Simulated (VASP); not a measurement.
# FeB₄ seen along its three axes

FeB₄, orthorhombic, space group Pnnm (No. 58); a = 4.512 Å, b = 5.254 Å and c = 3.002 Å. The picture shows the structure after relaxing cell and atoms with r²SCAN in VASP.

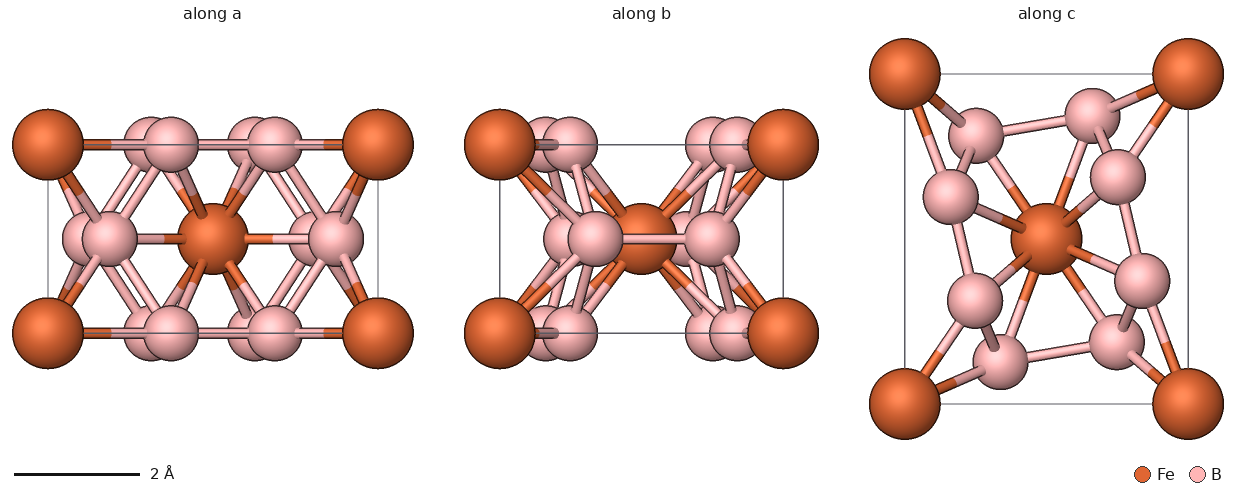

All three outlines are rectangles: b and c (5.25 by 3.00 Å) down a, a and c (4.51 by 3.00 Å) down b and a and b (4.51 by 5.25 Å) down c.

Atoms that lie behind one another merge in such a view: the 21 balls drawn show at 17 places down a, 17 places down b and 13 places down c.

Run time: 6.9 min on 8 MPI ranks of Intel Xeon 6975P-C (Granite Rapids), shared host (VASP, cell relaxation, r2SCAN, spin-polarised, FeB4, 10 atoms, k-mesh 6×5×9, cutoff 420 eV).
